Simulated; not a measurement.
# Ag_Zn (0) in a 72-atom cell of ZnO (P6_3mc)

Aim: the structure, spin and electronic states of Ag_Zn in ZnO (P6_3mc) with charge 0. The model is a cell of 72 host atoms with 1 Zn taken out and 1 Ag put in.

Method: plane-wave PAW DFT, r2SCAN; relaxation and single points of a defect supercell.

### Step 1. Set-up

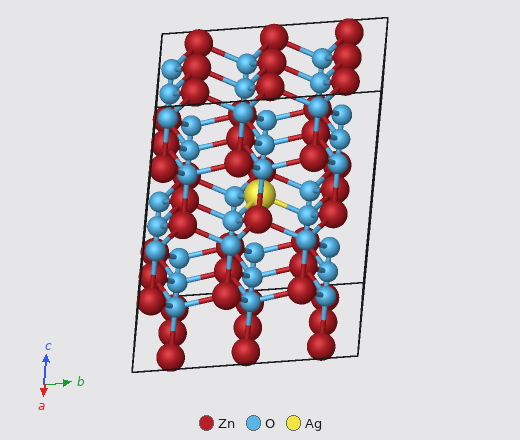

Start, viewed slightly off an axis; zinc red, oxygen blue, silver yellow. Some periodic images of atoms are drawn too.

The cell holds 72 atoms: 35 Zn, 36 O and 1 Ag. Its edges and angles: a = 9.705 Å, b = 9.705 Å, c = 10.424 Å, α = 90.0°, β = 90.0°, γ = 120.0°. It derives from ZnO (space group P6_3mc). Nearest the centre at fractional (0.444, 0.556, 0.500): Ag38 at 0.00 Å, O11 at 1.97 Å, O43 at 1.97 Å, O35 at 1.97 Å, O40 at 1.98 Å, Zn9 at 3.21 Å, Zn41 at 3.21 Å, Zn13 at 3.21 Å.

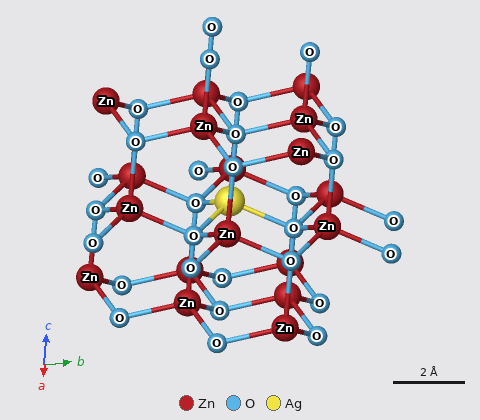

The atoms within 5 Å of the centre.

Structure file:

```xyz
72
Lattice="9.7047 0.0000 0.0000 -4.8523 8.4045 0.0000 0.0000 0.0000 10.4244" Properties=species:S:1:pos:R:3 pbc="T T T"
Zn    1.6174    0.9338    2.6083
Zn    0.0000    1.8677    0.0022
O     1.6174    0.9338    4.5862
O     0.0000    1.8677    1.9801
Zn    1.6174    0.9338    7.8205
Zn    0.0000    1.8677    5.2144
O     1.6174    0.9338    9.7984
O     0.0000    1.8677    7.1923
Zn    0.0000    3.7353    2.6083
Zn   -1.6174    4.6692    0.0022
O     0.0000    3.7353    4.5862
O    -1.6174    4.6692    1.9801
Zn    0.0000    3.7353    7.8205
Zn   -1.6174    4.6692    5.2144
O     0.0000    3.7353    9.7984
O    -1.6174    4.6692    7.1923
Zn   -1.6174    6.5368    2.6083
Zn   -3.2349    7.4707    0.0022
O    -1.6174    6.5368    4.5862
O    -3.2349    7.4707    1.9801
Zn   -1.6174    6.5368    7.8205
Zn   -3.2349    7.4707    5.2144
O    -1.6174    6.5368    9.7984
O    -3.2349    7.4707    7.1923
Zn    4.8523    0.9338    2.6083
Zn    3.2349    1.8677    0.0022
O     4.8523    0.9338    4.5862
O     3.2349    1.8677    1.9801
Zn    4.8523    0.9338    7.8205
Zn    3.2349    1.8677    5.2144
O     4.8523    0.9338    9.7984
O     3.2349    1.8677    7.1923
Zn    3.2349    3.7353    2.6083
Zn    1.6174    4.6692    0.0022
O     3.2349    3.7353    4.5862
O     1.6174    4.6692    1.9801
Zn    3.2349    3.7353    7.8205
Ag    1.6174    4.6692    5.2144
O     3.2349    3.7353    9.7984
O     1.6174    4.6692    7.1923
Zn    1.6174    6.5368    2.6083
Zn    0.0000    7.4707    0.0022
O     1.6174    6.5368    4.5862
O     0.0000    7.4707    1.9801
Zn    1.6174    6.5368    7.8205
Zn    0.0000    7.4707    5.2144
O     1.6174    6.5368    9.7984
O     0.0000    7.4707    7.1923
Zn    8.0872    0.9338    2.6083
Zn    6.4698    1.8677    0.0022
O     8.0872    0.9338    4.5862
O     6.4698    1.8677    1.9801
Zn    8.0872    0.9338    7.8205
Zn    6.4698    1.8677    5.2144
O     8.0872    0.9338    9.7984
O     6.4698    1.8677    7.1923
Zn    6.4698    3.7353    2.6083
Zn    4.8523    4.6692    0.0022
O     6.4698    3.7353    4.5862
O     4.8523    4.6692    1.9801
Zn    6.4698    3.7353    7.8205
Zn    4.8523    4.6692    5.2144
O     6.4698    3.7353    9.7984
O     4.8523    4.6692    7.1923
Zn    4.8523    6.5368    2.6083
Zn    3.2349    7.4707    0.0022
O     4.8523    6.5368    4.5862
O     3.2349    7.4707    1.9801
Zn    4.8523    6.5368    7.8205
Zn    3.2349    7.4707    5.2144
O     4.8523    6.5368    9.7984
O     3.2349    7.4707    7.1923
```

The host's dielectric constants go in as inputs: (5.30, 5.30, 5.34) for the electrons alone, (10.07, 10.07, 10.93) with the ions, from a response run on this crystal (DFPT, PBEsol) at that run's own cell.

The cell's shortest repeat is 9.7 Å.

Spin is on, and the cell's moment is fixed at 1 μB.

### Step 2. Geometry, r2SCAN

Random displacements of about 0.05 Å break the site symmetry at the start, so that the relaxation can reach a distorted minimum if there is one. Forces are taken at one point at (¼, ¼, ¼). The electron count is odd, so at least one spin is unpaired; this run locks the moment at 1 μB.

The input, q0_M1.relax/input.yaml:

```yaml
crystal:
  lattice:
    - [3.23489549, 0.0, 0.0]
    - [-1.61744775, 2.80150168, 0.0]
    - [0.0, 0.0, 5.2122085]
  atoms:
    - { symbol: Zn, position: [0.66666667, 0.33333333, 0.50041752] }
    - { symbol: Zn, position: [0.33333333, 0.66666667, 0.00041752] }
    - { symbol: O, position: [0.66666667, 0.33333333, 0.87989248] }
    - { symbol: O, position: [0.33333333, 0.66666667, 0.37989248] }
  supercell: [3, 3, 2]
  defects: [{ substitution: { at: 37, symbol: Ag } }]
basis:
  ecutwfc: 500
  xc_grid: 2
hamiltonian:
  xc: r2scan
  pseudopotentials: { kind: paw, paw: { folder: soft_1 } }
kpoints:
  mp_grid: { grid: [1, 1, 1], shift: [0.25, 0.25, 0.25] }
magnetization:
  spin_polarized: true
  initial_magnetization: 1
  spin_locking: { lock_magnetization: hard }
scf:
  occupations: { method: fixed }
  max_iter: 100
output:
  forces: true
  charged_corrections: { epsilon: [5.3, 5.3, 5.34], static_epsilon: [10.07, 10.07, 10.93] }
relax:
  f_tol: 0.02
  max_steps: 80
  random_displacement: { amplitude: 0.05, seed: 2419 }
checkpoint:
  write: "../q0_M1.relax.run"
  compress: false
  write_wavefunctions: true
  write_every: 100000
```

Command:

```console
$ dft run input.yaml --threads 8 --pin off --max-ram 15073MiB --backend cpu --events-out ev --progress --plain --runs-dir out
```

Numbers of over 12 decimals in the logs are rounded to 6 here.

What it wrote:

```text
[... repeated set-up lines and file paths are left out, and long positions are rounded to six places ...]
Warning: This run holds its total moment fixed (magnetization.spin_locking.lock_magnetization: hard) and mixes its density by anderson or broyden (scf.mixing.algorithm, typed or taken by auto). [...]
Engine: dft, aarch64-unknown-linux-gnu
Pseudopotentials: kind: paw
Pseudopotential: Zn, paw, valence charge 12, recommended cutoff 500 eV (meta_gga), soft_1/Zn.paw
Pseudopotential: O, paw, valence charge 6, recommended cutoff 500 eV (meta_gga), soft_1/O.paw
Pseudopotential: Ag, paw, valence charge 19, recommended cutoff 500 eV (meta_gga), soft_1/Ag.paw
Functional definition: r2SCAN
  parameter k0 = 0.174
  parameter k1 = 0.065
  parameter a1 = 4.9479
  exchange = r2scan_x(k0 = k0, k1 = k1, a1 = a1)
  correlation = r2scan_c
Crystal: 72 atoms, lattice volume = 850.248 Å³
Basis set: ecut = 500 eV, 21561 PW (Γ), exchange–correlation on 144×144×160 points (8 copies of the dense FFT grid, shifted against one another)
Bands: 400, of which v1, the nominal top of the filled ones, is band 328 counted from 1 (327 counted from 0)
Symmetry: 1 space group operations
k-points: 1
Non-local potential: Zn, projectors of the file, l = 0: 2, l = 1: 2, l = 2: 3, l = 3: 1
Non-local potential: O, projectors of the file, l = 0: 2, l = 1: 2, l = 2: 1
Non-local potential: Ag, projectors of the file, l = 0: 3, l = 1: 2, l = 2: 2, l = 3: 1
PAW form: soft (Blöchl's): semilocal exchange-correlation on the pseudo side does not see the compensation charge
PAW frozen core: Zn, regenerated for the run's functional (the file was generated under x = pbe(κ = 0.804, μ = 0.219515), c = pbe(β = 0.066725))
PAW frozen core: O, regenerated for the run's functional (the file was generated under x = pbe(κ = 0.804, μ = 0.219515), c = pbe(β = 0.066725))
PAW frozen core: Ag, regenerated for the run's functional (the file was generated under x = pbe(κ = 0.804, μ = 0.219515), c = pbe(β = 0.066725))
PAW one-centre angular grid: Zn, 590 points (default); XC on 160 Gauss nodes
PAW one-centre angular grid: O, 302 points (default); XC on 160 Gauss nodes
PAW one-centre angular grid: Ag, 590 points (default); XC on 160 Gauss nodes
Initial density: superposition of atomic densities (chi_scale 0.1, normalization cell, long waves kept (reshape's long-wave potential 0.05 eV rms))
Starting moments: Σ|m| = 1 μB on 72 of 72 sites
Initial wavefunctions: pseudopotential atomic-orbital guess
Functional: x = r2scan, c = r2scan; τ floored in thin density (d = 2e-4 eV/Å³)
SCF iter   1: F=—  HF=-144506.577441 eV  |F-HF|=—  |Δ(HF+E_count)|=         —  Δρ=6.23e-2 (↑6.04e-2 ↓6.23e-2)  dr2=6.66e1  dr2_τ=4.06e-1  dr2_m=2.38e-1  M=1.000 μB ∫|m|=1.089 μB  β_m=1.20  ethr=3.10e-3  ⟨swp⟩=5.0  Hψ=2918  notcnv=0  defer=136
preconditioner: auto → Resta (q_TF=auto, 2.612 Å⁻¹)  ε∞=5.8  [insulator: Δε(μ)=0.065 eV  Ē_g=14.754 eV  n_scr=242 (ndim 8)  ℏωp=32.4 eV  f_vac=0.000  ε∞_Penn≈5.8]
spin=Collinear: Resta preconditioning applied to the charge; magnetization (m = ρ↑ − ρ↓) channel mixes plain (no charge-response kernel on spin).
SCF iter   2: F=—  HF=-144492.089892 eV  |F-HF|=—  |Δ(HF+E_count)|=    1.45e1  Δρ=3.27e-2 (↑3.27e-2 ↓3.24e-2)  dr2=2.14e1  dr2_τ=8.95e-2  dr2_m=1.27e-2  M=1.000 μB ∫|m|=1.156 μB  β_m=1.20  ethr=3.10e-3  ⟨swp⟩=2.0  Hψ=1457  notcnv=0  defer=139  κ⁻¹=1.0e0(r=1)
SCF iter   3: F=—  HF=-144489.765721 eV  |F-HF|=—  |Δ(HF+E_count)|=    2.32e0  Δρ=9.14e-3 (↑9.09e-3 ↓9.14e-3)  dr2=2.65e0  dr2_τ=1.62e-2  dr2_m=1.57e-2  M=1.000 μB ∫|m|=1.163 μB  β_m=1.20  ethr=3.10e-3  ⟨swp⟩=2.0  Hψ=1241  notcnv=0  defer=139  κ⁻¹=2.3e-2(r=2)
SCF iter   4: F=—  HF=-144489.396025 eV  |F-HF|=—  |Δ(HF+E_count)|=   3.70e-1  Δρ=5.02e-3 (↑4.84e-3 ↓5.02e-3)  dr2=6.08e-1  dr2_τ=7.72e-3  dr2_m=9.79e-3  M=1.000 μB ∫|m|=1.136 μB  β_m=1.20  ethr=4.04e-4  ⟨swp⟩=2.0  Hψ=1494  notcnv=0  defer=141  κ⁻¹=1.4e-2(r=3)
SCF iter   5: F=—  HF=-144489.725787 eV  |F-HF|=—  |Δ(HF+E_count)|=   3.30e-1  Δρ=3.67e-3 (↑3.67e-3 ↓3.57e-3)  dr2=1.98e-1  dr2_τ=1.92e-3  dr2_m=6.13e-4  M=1.000 μB ∫|m|=1.140 μB  β_m=1.20  ethr=9.28e-5  ⟨swp⟩=2.0  Hψ=1327  notcnv=0  defer=141  κ⁻¹=1.4e-3(r=4)
SCF iter   6: F=—  HF=-144489.857880 eV  |F-HF|=—  |Δ(HF+E_count)|=   1.32e-1  Δρ=1.87e-3 (↑1.74e-3 ↓1.87e-3)  dr2=5.73e-2  dr2_τ=4.41e-4  dr2_m=5.06e-4  M=1.000 μB ∫|m|=1.153 μB  β_m=1.20  ethr=3.02e-5  ⟨swp⟩=2.5  Hψ=1177  notcnv=0  defer=141  κ⁻¹=7.3e-4(r=5)
SCF iter   7: F=—  HF=-144489.848189 eV  |F-HF|=—  |Δ(HF+E_count)|=   9.69e-3  Δρ=6.56e-4 (↑5.33e-4 ↓6.56e-4)  dr2=6.46e-3  dr2_τ=8.37e-5  dr2_m=3.37e-4  M=1.000 μB ∫|m|=1.148 μB  β_m=1.20  ethr=8.75e-6  ⟨swp⟩=2.5  Hψ=1327  notcnv=0  defer=141  κ⁻¹=8.6e-5(r=6)
SCF iter   8: F=—  HF=-144489.848595 eV  |F-HF|=—  |Δ(HF+E_count)|=   4.05e-4  Δρ=6.67e-4 (↑3.85e-4 ↓6.67e-4)  dr2=3.83e-3  dr2_τ=5.48e-5  dr2_m=2.99e-4  M=1.000 μB ∫|m|=1.143 μB  β_m=1.20  ethr=9.86e-7  ⟨swp⟩=2.0  Hψ=1327  notcnv=0  defer=141  κ⁻¹=1.9e-5(r=7)
SCF iter   9: F=—  HF=-144489.850830 eV  |F-HF|=—  |Δ(HF+E_count)|=   2.24e-3  Δρ=6.48e-4 (↑3.70e-4 ↓6.48e-4)  dr2=3.67e-3  dr2_τ=4.60e-5  dr2_m=2.37e-4  M=1.000 μB ∫|m|=1.143 μB  β_m=1.20  ethr=5.84e-7  ⟨swp⟩=2.0  Hψ=1324  notcnv=0  defer=141  κ⁻¹=9.0e-7(r=8)
SCF iter  10: F=—  HF=-144489.856057 eV  |F-HF|=—  |Δ(HF+E_count)|=   5.23e-3  Δρ=3.79e-4 (↑3.11e-4 ↓3.79e-4)  dr2=2.15e-3  dr2_τ=1.73e-5  dr2_m=2.63e-5  M=1.000 μB ∫|m|=1.142 μB  β_m=1.20  ethr=5.60e-7  ⟨swp⟩=2.0  Hψ=1327  notcnv=0  defer=141  κ⁻¹=8.5e-7(r=8)
SCF iter  11: F=—  HF=-144489.855875 eV  |F-HF|=—  |Δ(HF+E_count)|=   1.82e-4  Δρ=1.97e-4 (↑1.60e-4 ↓1.97e-4)  dr2=4.86e-4  dr2_τ=7.94e-6  dr2_m=4.42e-5  M=1.000 μB ∫|m|=1.141 μB  β_m=1.20  ethr=3.28e-7  ⟨swp⟩=2.0  Hψ=1326  notcnv=0  defer=141  κ⁻¹=6.4e-6(r=8)
SCF iter  12: F=—  HF=-144489.855533 eV  |F-HF|=—  |Δ(HF+E_count)|=   3.42e-4  Δρ=1.36e-4 (↑1.08e-4 ↓1.36e-4)  dr2=1.67e-4  dr2_τ=2.74e-6  dr2_m=1.48e-5  M=1.000 μB ∫|m|=1.142 μB  β_m=1.20  ethr=7.41e-8  ⟨swp⟩=2.0  Hψ=1324  notcnv=0  defer=141  κ⁻¹=3.6e-5(r=8)
SCF iter  13: F=—  HF=-144489.855842 eV  |F-HF|=—  |Δ(HF+E_count)|=   3.09e-4  Δρ=8.70e-5 (↑6.09e-5 ↓8.70e-5)  dr2=7.37e-5  dr2_τ=9.85e-7  dr2_m=5.31e-6  M=1.000 μB ∫|m|=1.142 μB  β_m=1.20  ethr=2.55e-8  ⟨swp⟩=2.0  Hψ=1427  notcnv=0  defer=141  κ⁻¹=2.0e-4(r=8)
SCF iter  14: F=—  HF=-144489.855901 eV  |F-HF|=—  |Δ(HF+E_count)|=   5.85e-5  Δρ=4.80e-5 (↑3.71e-5 ↓4.80e-5)  dr2=2.87e-5  dr2_τ=3.90e-7  dr2_m=1.05e-6  M=1.000 μB ∫|m|=1.142 μB  β_m=1.20  ethr=1.13e-8  ⟨swp⟩=2.0  Hψ=1323  notcnv=0  defer=141  κ⁻¹=1.5e-4(r=8)
[...]
SCF iter   2: F=—  HF=-144492.162036 eV  |F-HF|=—  |Δ(HF+E_count)|=   1.96e-3  Δρ=2.39e-4 (↑2.08e-4 ↓2.39e-4)  dr2=6.65e-4  dr2_τ=6.17e-6  dr2_m=1.28e-5  M=1.000 μB ∫|m|=1.187 μB  β_m=1.20  ethr=2.04e-7  ⟨swp⟩=2.0  Hψ=1535  notcnv=0  defer=141  κ⁻¹=1.0e0(r=1)
SCF iter   3: F=—  HF=-144492.161986 eV  |F-HF|=—  |Δ(HF+E_count)|=   5.00e-5  Δρ=1.45e-4 (↑1.41e-4 ↓1.45e-4)  dr2=2.76e-4  dr2_τ=2.91e-6  dr2_m=4.41e-7  M=1.000 μB ∫|m|=1.187 μB  β_m=1.20  ethr=1.02e-7  ⟨swp⟩=2.0  Hψ=1323  notcnv=0  defer=132  κ⁻¹=3.9e-2(r=2)
SCF iter   4: F=—  HF=-144492.162024 eV  |F-HF|=—  |Δ(HF+E_count)|=   3.77e-5  Δρ=4.70e-5 (↑4.70e-5 ↓4.31e-5)  dr2=2.86e-5  dr2_τ=7.35e-7  dr2_m=4.10e-6  M=1.000 μB ∫|m|=1.187 μB  β_m=1.20  ethr=4.21e-8  ⟨swp⟩=2.0  Hψ=1323  notcnv=0  defer=132  κ⁻¹=3.9e-3(r=3)
SCF iter   5: F=—  HF=-144492.162767 eV  |F-HF|=—  |Δ(HF+E_count)|=   7.43e-4  Δρ=2.25e-5 (↑2.01e-5 ↓2.25e-5)  dr2=7.95e-6  dr2_τ=1.30e-7  dr2_m=1.53e-7  M=1.000 μB ∫|m|=1.187 μB  β_m=1.20  ethr=4.36e-9  ⟨swp⟩=2.0  Hψ=1323  notcnv=0  defer=132  κ⁻¹=1.4e-3(r=4)
SCF iter   6: F=—  HF=-144492.162769 eV  |F-HF|=—  |Δ(HF+E_count)|=   1.94e-6  Δρ=1.30e-5 (↑1.30e-5 ↓1.14e-5)  dr2=2.75e-6  dr2_τ=4.66e-8  dr2_m=4.94e-8  M=1.000 μB ∫|m|=1.187 μB  β_m=1.20  ethr=1.21e-9  ⟨swp⟩=2.0  Hψ=1323  notcnv=0  defer=132  κ⁻¹=3.8e-4(r=5)
SCF iter   7: F=—  HF=-144492.162770 eV  |F-HF|=—  |Δ(HF+E_count)|=   1.42e-6  Δρ=6.34e-6 (↑6.09e-6 ↓6.34e-6)  dr2=1.14e-6  dr2_τ=1.09e-8  dr2_m=9.36e-9  M=1.000 μB ∫|m|=1.187 μB  β_m=1.20  ethr=4.21e-10  ⟨swp⟩=2.0  Hψ=1323  notcnv=0  defer=132  κ⁻¹=9.5e-5(r=6)
SCF iter   8: F=—  HF=-144492.162771 eV  |F-HF|=—  |Δ(HF+E_count)|=   2.88e-7  Δρ=2.85e-6 (↑2.85e-6 ↓2.74e-6)  dr2=2.51e-7  dr2_τ=2.45e-9  dr2_m=8.68e-9  M=1.000 μB ∫|m|=1.187 μB  β_m=1.20  ethr=1.74e-10  ⟨swp⟩=2.0  Hψ=1323  notcnv=0  defer=132  κ⁻¹=2.8e-5(r=7)
SCF iter   9: F=—  HF=-144492.162771 eV  |F-HF|=—  |Δ(HF+E_count)|=   4.68e-8  Δρ=2.07e-6 (↑1.41e-6 ↓2.07e-6)  dr2=7.05e-8  dr2_τ=9.04e-10  dr2_m=3.93e-9  M=1.000 μB ∫|m|=1.187 μB  β_m=1.20  ethr=1.53e-11  ⟨swp⟩=3.0  Hψ=2118  notcnv=0  κ⁻¹=9.2e-6(r=8)
SCF iter  10: F=-144492.162771 eV  HF=-144492.162771 eV  |F-HF|=5.41e-9  |Δ(HF+E_count)|=   8.35e-9  Δρ=9.89e-7 (↑9.71e-7 ↓9.89e-7)  dr2=1.94e-8  dr2_τ=2.32e-10  dr2_m=3.03e-10  M=1.000 μB ∫|m|=1.187 μB  ethr=1.08e-11  ⟨swp⟩=3.0  Hψ=2118  notcnv=0
SCF 7 converged in 10 iterations: F = -144492.162771 eV  dr2 = 1.94e-8
relax step   7: F+E_penalty+E_count = -144492.16277072 eV  Δ(F+E_penalty+E_count) = -6.530e-4 eV  max|allowed force component| = 1.600e-2 eV/Å  Δτ_max = 0.0070 Å  (10 SCF iters, accepted)
NSCF: frozen V_eff on 1 k-points
the band table was solved once a step of the walk had ended and its energy, with any forces and stress, was formed, with the checks that follow a solve (3084 applications of the Hamiltonian). They found nothing against the state; [...]
iter 1 solved again at ethr=2.96e-12 eV; its pass at ethr=3.10e-3 eV (dr2=1.94e-8 eV) is discarded
SCF iter   1: F=—  HF=-144492.162771 eV  |F-HF|=—  |Δ(HF+E_count)|=         —  Δρ=9.89e-7 (↑9.71e-7 ↓9.89e-7)  dr2=1.93e-8  dr2_τ=2.32e-10  dr2_m=3.03e-10  M=1.000 μB ∫|m|=1.187 μB  β_m=1.20  ethr=2.96e-12  ⟨swp⟩=2.5  Hψ=2802  notcnv=0
SCF iter   2: F=-144492.162771 eV  HF=-144492.162771 eV  |F-HF|=4.31e-9  |Δ(HF+E_count)|=   4.95e-9  Δρ=6.92e-7 (↑6.92e-7 ↓6.64e-7)  dr2=9.89e-9  dr2_τ=1.11e-10  dr2_m=1.18e-10  M=1.000 μB ∫|m|=1.187 μB  ethr=2.95e-12  ⟨swp⟩=2.0  Hψ=1463  notcnv=0
SCF 8 converged in 2 iterations: F = -144492.162771 eV  dr2 = 9.89e-9
NSCF: frozen V_eff on 1 k-points
the band table was solved once a step of the walk had ended and its energy, with any forces and stress, was formed, with the checks that follow a solve (2262 applications of the Hamiltonian). They found nothing against the state; [...]
SCF converged after 2 iterations
Stability not checked: this state was not tested for a lower state beside it, because the mixer in use, unlike msr1, does not test its closes by its own steps (another_mixer; see scf.mixing.algorithm and scf.lower_state_search)
Magnetization: 1.0000 μB (328.0000 up, 327.0000 down)
Absolute magnetization: 1.1889 μB (∫|ρ↑−ρ↓|, with the PAW one-centre terms)
Spin contamination: 0.0038 ħ² per cell (⟨S²⟩ above its minimum at these occupations)
Per-site moments (μB) at R_I (Å): [(0.000341646, 0.809072), (0.000194778, 0.808237), (0.0038559, 0.807964), [... 69 left out ...]
Free energy (F): -144492.162771 eV
Harris-Foulkes:  -144492.162771 eV  (|F-HF|=4.31e-9)
Internal energy: -144492.162771 eV  (E = F + TS)
E sigma→0 (E₀):  -144492.162771 eV
Fermi energy:    7.075156 (↑ 6.986273, ↓ 7.075156) eV
--- Per-component energies (eV) ---
  E_band       = 516.642805
  E_kinetic    = 11665.792196
  E_local      = -80611.213563  (includes V_loc(G=0)·N_el)
  E_nonlocal   = 31015.708280
  E_hartree    = 30654.881108
  E_xc         = -5127.256218
  E_vxc        = -5658.515667  (∫ρ·V_xc dr)
  E_paw        = -77062.640809  (= ΣΔE_a)
  E_vpaw       = -17541.656777  (= ΣTr[D̂ρ^β])
  E_aug_tail   = 0.011804  (compensation charges beyond the density's cutoff)
  E_vtau       = 336.755125  (kinetic-family band-sum trace: ∫τ·v_τ [+ j·A + Jᵃ·Aᵃ] dr)
  E_ewald      = -55019.394791
  E_core_change = -8.050777  (= ΣΔE_core)
  E_smearing   = -0.000000  (= −TS)
  E_closure    = -0.000000  (closes the sum)
  Σ components = -144492.162771   (vs F -144492.162771, Δ=0.00e0)
--- Forces (eV/Å), atoms counted from 1 ---
  atom   1  Zn    -0.00330475     0.00237241     0.00050157
  atom   2  Zn    -0.00159079    -0.00105597     0.00218862
  [... 6 atoms left out ...]
  atom   9  Zn     0.00112875     0.00159100     0.00388579
  [... 1 atom left out ...]
  atom  11  O      0.00194137     0.00009318     0.00838298
  [... 1 atom left out ...]
  atom  13  Zn    -0.00216801    -0.00592125     0.00214896
  [... 19 atoms left out ...]
  atom  33  Zn     0.00185704     0.00015168     0.00151735
  [... 1 atom left out ...]
  atom  35  O      0.00253856    -0.00140324    -0.01266942
  [... 2 atoms left out ...]
  atom  38  Ag     0.00714711     0.00164545     0.00235257
  [... 1 atom left out ...]
  atom  40  O     -0.01599804     0.00615585    -0.00712727
  atom  41  Zn    -0.00058906    -0.00202300    -0.00248860
  [... 1 atom left out ...]
  atom  43  O     -0.00025996    -0.01195510     0.01121640
  [... 1 atom left out ...]
  atom  45  Zn     0.00476083     0.00286246     0.00291354
  [... 27 atoms left out ...]
  max |Σ_I F_I| component: 4.17e-2 eV/Å
--- Band table (eV) ---
  k-point 0 ↑: bands = ["-85.7084", "-48.6636", "-48.2820", "-48.0817", [... 392 left out ...] "17.9528", "17.9719", "18.0330", "18.0995"]
  k-point 0 ↓: bands = ["-85.3622", "-48.0866", "-47.9767", "-47.9046", [... 392 left out ...] "17.9543", "17.9742", "18.0392", "18.1030"]
--- Relaxed structure (7 steps of the walk, 6 accepted, 0 SCFs on fresh bases) ---
  F+E_penalty+E_count = -144492.16277072 eV   max|allowed force component| = 1.600e-2 eV/Å
  atoms:
    - { symbol: Zn, position: [0.221828, 0.110342, 0.249803] }
    - { symbol: Zn, position: [0.109779, 0.220175, -0.000585] }
    [... 6 atoms left out ...]
    - { symbol: Zn, position: [0.220980, 0.443339, 0.243797] }
    [... 1 atom left out ...]
    - { symbol: O, position: [0.198043, 0.430312, 0.429744] }
    [... 1 atom left out ...]
    - { symbol: Zn, position: [0.218523, 0.441876, 0.753893] }
    [... 19 atoms left out ...]
    - { symbol: Zn, position: [0.555117, 0.444744, 0.242756] }
    [... 1 atom left out ...]
    - { symbol: O, position: [0.562664, 0.436765, 0.431418] }
    [... 2 atoms left out ...]
    - { symbol: Ag, position: [0.443765, 0.555476, 0.505300] }
    [... 1 atom left out ...]
    - { symbol: O, position: [0.444853, 0.555980, 0.719612] }
    - { symbol: Zn, position: [0.556747, 0.779224, 0.244172] }
    [... 1 atom left out ...]
    - { symbol: O, position: [0.569760, 0.802363, 0.429937] }
    [... 1 atom left out ...]
    - { symbol: Zn, position: [0.558624, 0.782258, 0.753915] }
    [... 27 atoms left out ...]
```

Wall time 7.3 min (8 threads of Arm Neoverse V1, shared host); peak memory 5.3 GiB.

(Continued in part 2 of 2.)

[Logs are printed without paths, hosts, clocks, repeated set-up lines and the standing remarks that a program may print on its own settings, such as how far it seeks lower states.]

[Hosts, paths, dates, database ids (printed as entryN), source tags and the programs' standing remarks are cut or masked in the printed files.]

[A defect's name tells the site on which it was built; relaxed atoms can leave that site.]

[For some hosts the program warned that the k-mesh of the response run may be too coarse for force constants and the static dielectric constant; such warnings are not shown here.]
